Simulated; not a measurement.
Single-point calculation, with input and output: Si₂H₆OF₄

System: Si₂H₆OF₄.
Method: RKS PBE0-D4/def2-TZVPP.

The geometry is a transition state. The reaction was set up to form Si1–F8, H7–F10 and O2–H9 and to break Si1–O2, H7–F8 and H9–F10 (atoms counted from 1 in the order of the input); sticks are drawn by distance alone. The geometry comes from this level: PBE0-D4/def2-TZVP.

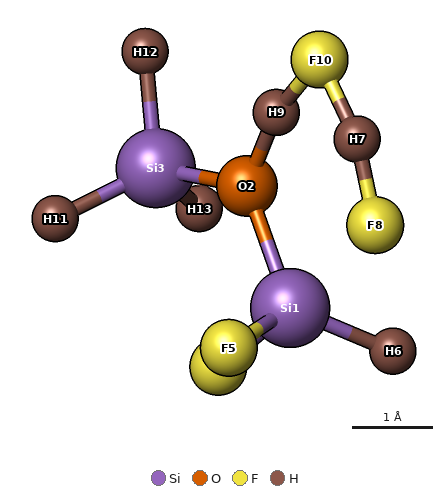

*The structure (ball-and-stick view, seen at a tilt; atoms are numbered from 1 in the order of the input).*

Bond lengths as drawn: F–H 1.11 to 1.17 Å, F–Si 1.58 to 1.63 Å, H–O 1.17 Å, H–Si 1.46 to 1.48 Å and O–Si 1.71 to 1.73 Å.

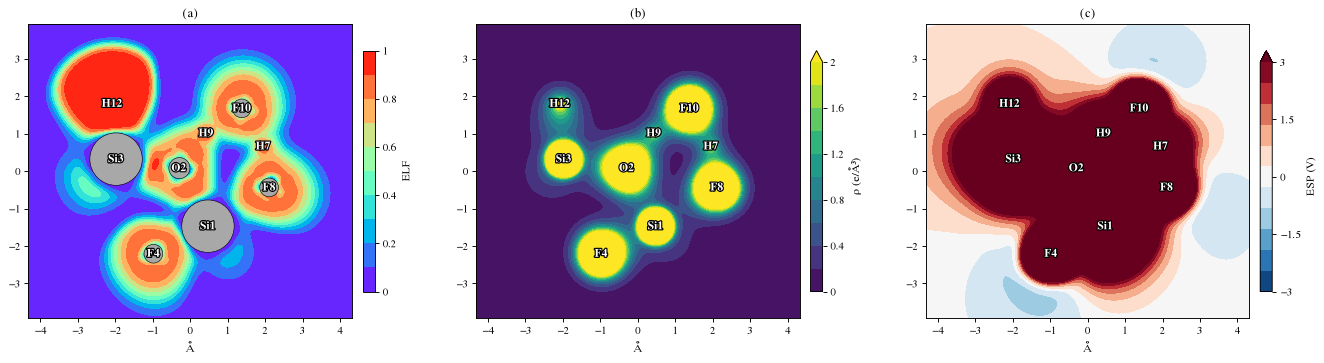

*(a) electron localisation function; (b) total electron density; (c) molecular electrostatic potential on the plane of atoms O2, Si1 and F4. Grey discs, where drawn, cover atomic cores.*

F–H (1.11 Å): ρ is about 3 e/Å³ halfway, with its minimum of 1.3 e/Å³ about 0.9 Å from F; the ELF peaks at about 0.85 between the atoms. O–H (1.17 Å): ρ at the midpoint is about 2.5 e/Å³, with its minimum of 1.3 e/Å³ about 0.9 Å from O; the ELF peaks at about 0.90 between the atoms.

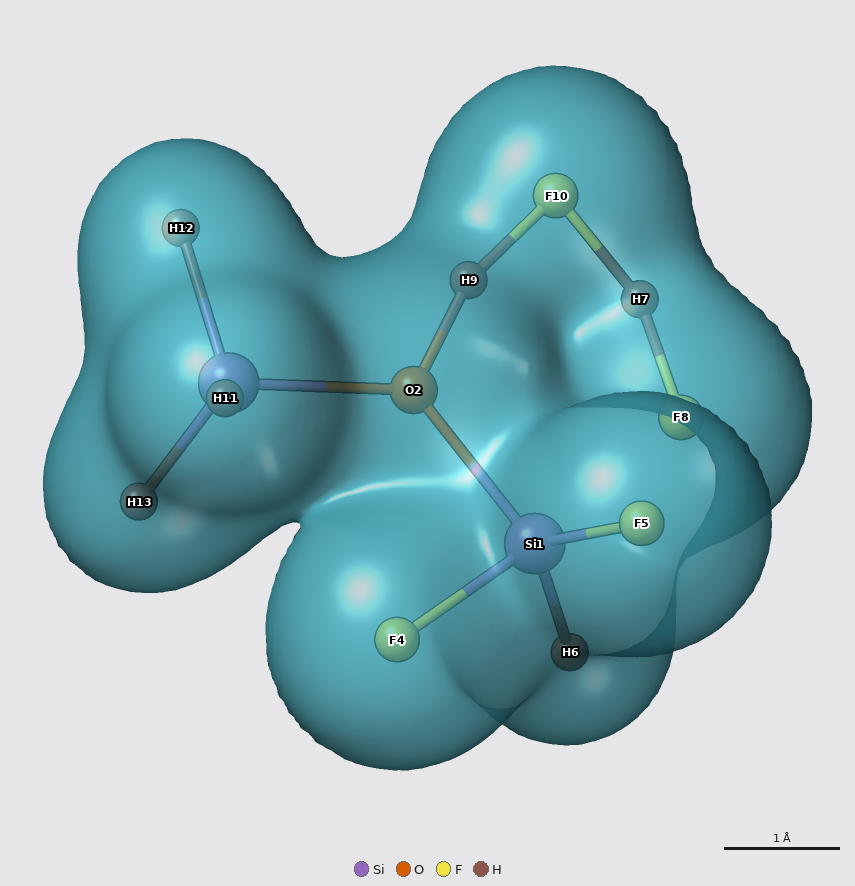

*Isosurface of the electron density at 0.1 e/Å³ (cyan), seen at a tilt.*

At this value the surface is in one piece. On the grid the lowest density along these lines, outside the cores, is 1 e/Å³ (Si–F, 1.58 Å), 0.82 e/Å³ (Si–O, 1.71 Å), 1.3 e/Å³ (F–H, 1.11 Å) and 0.94 e/Å³ (Si–F, 1.63 Å).

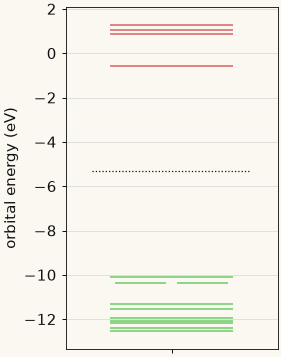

*Orbital energies near the frontier; the dotted line parts filled from empty levels, and levels within 0.02 eV of each other stand side by side.*

Highest filled −10.08 eV, lowest empty −0.59 eV, 9.49 eV apart.

These pictures come from the run below.

### Input file
```yaml
crystal:
  periodic: [false, false, false]
  atoms:
    - {symbol: Si, position_ang: [-0.944343, 0.400963, 0.939671]}
    - {symbol: O, position_ang: [0.220249, -0.168765, -0.201757]}
    - {symbol: Si, position_ang: [0.070886, 0.002933, -1.894963]}
    - {symbol: F, position_ang: [-1.916142, 0.893471, -0.274045]}
    - {symbol: F, position_ang: [-0.578690, 1.822811, 1.531654]}
    - {symbol: H, position_ang: [-1.884862, -0.500126, 1.601698]}
    - {symbol: H, position_ang: [1.251544, -0.663674, 1.805612]}
    - {symbol: F, position_ang: [0.289962, -0.315830, 2.243763]}
    - {symbol: H, position_ang: [1.218256, -0.591708, 0.242628]}
    - {symbol: F, position_ang: [2.037976, -0.945015, 0.989291]}
    - {symbol: H, position_ang: [-0.001048, 1.433466, -2.243708]}
    - {symbol: H, position_ang: [1.333075, -0.599994, -2.381083]}
    - {symbol: H, position_ang: [-1.096762, -0.768631, -2.358762]}
basis:
  gaussian: {orbitals: def2-TZVPP}
hamiltonian: {xc: pbe0, dispersion: d4}
output: {orbitals: {seedname: orbitals}}
```

Run as:
```bash
dft run in.yaml --threads 4 --pin off --events-out ev --progress --plain --max-ram 46080MiB --backend cuda --devices 0, --max-vram 37GiB
```

### What the program printed
```
Functional definition: PBE0
  name "PBE0"
  cite "Adamo & Barone, J. Chem. Phys. 110, 6158 (1999) doi:10.1063/1.478522"
  cite "Perdew, Burke & Ernzerhof, Phys. Rev. Lett. 77, 3865 (1996) doi:10.1103/PhysRevLett.77.3865"
  parent pbe
  parameter a = 0.25
  parameter kappa = 0.804
  parameter beta = 0.06672455060314922
  exchange = (1 - a)*pbe_x(kappa = kappa, mu = beta*pi^2/3) + a*exact_x
  correlation = pbe_c(beta = beta)
1711 factors; their error is unknown
mean field evaluation 1: about -28754.7416 eV, gradient 6.8e1 eV
mean field evaluation 2: about -28749.1310 eV, gradient 9.2e1 eV
mean field evaluation 4: about -28760.8708 eV, gradient 3.7e0 eV
mean field evaluation 8: about -28760.8933 eV, gradient 4.1e-2 eV
mean field evaluation 16: about -28760.9695 eV, gradient 5.8e-5 eV
mean field -28760.96950054 eV, -1056.9461342596 hartree, gradient 5.8e-5 eV, S^2 0.000000; 0 other end points of the search recorded, 0 dependent functions left out
reference -28760.96953354 eV, -1056.9461354724 hartree; 39, 39 occupied and 284, 284 virtual orbitals, 1711 factors
Total energy: -28761.21734584 eV, -1056.9552424062 hartree
```

### Key numbers

- outcome: converged
- total energy: −28761.2173 eV
- mean-field energy: −28760.9695 eV
- dispersion energy: −0.2478 eV
- SCF solution under orbital rotations: stable
- HOMO: −10.08 eV
- LUMO: −0.59 eV
- hardware: 4 CPU threads and a GPU, shared host
- wall time: 2 s (CPU time 2.2 s)
- peak memory: 0.88 GiB

Hardware used: one NVIDIA H100 GPU, with 4 threads of AMD EPYC 7R13. The machine and GPU were shared with other jobs. The program was a development build.
